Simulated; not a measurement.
# BaNi2P2: structure and electronic properties

Aim: for BaNi2P2, relax cell and atoms and compute bands, density of states and charges.

Computed with an electronic-structure code (DFT r2SCAN, scalar-relativistic, plane waves, PAW, unless a step's input says otherwise).

## 1. The system as given

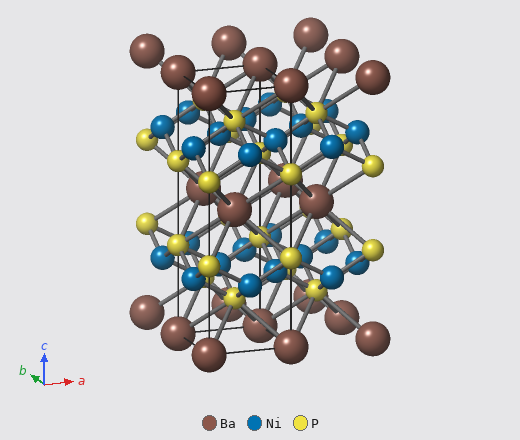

The starting structure, seen slightly off an axis (barium brown, nickel blue, phosphorus yellow). 2×2×1 cells are drawn. Atoms on the faces are drawn again on the opposite ones. The cell drawn here is the conventional one.

Coordinates:

```
Ba Ni P
1.0
    -1.95475    1.95475    6.04113
     1.95475   -1.95475    6.04113
     1.95475    1.95475   -6.04113
Ba Ni P
1 2 2
Direct
  0.00000 0.00000 0.00000
  0.75000 0.25000 0.50000
  0.25000 0.75000 0.50000
  0.66077 0.66077 0.00000
  0.33923 0.33923 0.00000
```

Source of the structure: the Materials Project (structure only).

## 2. Probe: one point at the start

input.yaml

```yaml
crystal:
  lattice:
    - [-1.9547469421, 1.9547469421, 6.041130156]
    - [1.9547469421, -1.9547469421, 6.041130156]
    - [1.9547469421, 1.9547469421, -6.041130156]
  atoms:
    - { symbol: Ba, position: [0.0, 0.0, 0.0] }
    - { symbol: Ni, position: [0.75, 0.25, 0.5], spin: 2.0 }
    - { symbol: Ni, position: [0.25, 0.75, 0.5], spin: 2.0 }
    - { symbol: P, position: [0.66077013, 0.66077013, 0.0] }
    - { symbol: P, position: [0.33922987, 0.33922987, 0.0] }
basis:
  ecutwfc: 500
kpoints:
  mp_grid: { grid: [6, 6, 6] }
hamiltonian:
  xc: r2scan
scf:
  occupations: { method: gaussian, width: 0.1 }
  lower_state_search: "off"
output:
  forces: true
  stress: true
  eigenvalues: true
  populations: true
magnetization:
  spin_polarized: true
```

Command:

```console
dft run input.yaml --threads 2 --pin off --max-ram 5120MiB --backend cpu --events-out ev --progress --plain --runs-dir out
```

What it wrote (excerpt; [...] marks lines left out):

```text
[...]
this state was not tested for a lower state beside it, because the mixer in use, unlike msr1, does not test its closes by its own steps (another_mixer; see scf.mixing.algorithm and scf.lower_state_search)
SCF converged after 26 iterations
Magnetization: 0.0000 μB (28.0000 up, 28.0000 down)
Absolute magnetization: 0.0000 μB (∫|ρ↑−ρ↓|, with the PAW one-centre terms)
Spin contamination: 0.0000 ħ² per cell (⟨S²⟩ above its minimum at these occupations)
[...]
  atom   2  Ni     0.00000000     0.00000000     0.00000000
  atom   3  Ni     0.00000000     0.00000000     0.00000000
  atom   4  P      0.00000000     0.00000000    -0.00844544
  atom   5  P      0.00000000    -0.00000000     0.00844544
[...]
--- Stress (GPa, compression-positive) ---
       -0.248902       0.000000       0.000000
        0.000000      -0.248902       0.000000
        0.000000      -0.000000      -0.701766
  P = ⅓ Tr σ = -0.3999 GPa (-3.999 kbar)
--- Band table (eV; the first three rows and the last of 60) ---
[...]
--- Löwdin populations: 5 sites ---
  site symbol       q [e]    m [muB]
     0     Ba      8.3651     0.0000
     1     Ni     17.5331     0.0000
     2     Ni     17.5331     0.0000
     3      P      5.8042     0.0000
     4      P      5.8042     0.0000
  spilling = 0.017151 (of n_electrons = 56.000000)
```

Run time: 52 s. Hardware: 2 threads of Arm Neoverse V2, shared host; peak memory 0.69 GiB.

By site:

```tsv
atom	Löwdin electrons
Ba1	8.37
Ni2	17.53
Ni3	17.53
P4	5.80
P5	5.80
```

The Löwdin counts miss 0.96 of the 56 electrons, which the atomic orbitals do not span, so they are no charges.

The probe gives pressure -0.4 GPa, largest force 0.01 eV/Å, gap on this mesh none (metal). The gap decides the next run's mesh: 12×12×12 points.

(Continued in part 2 of 3.)
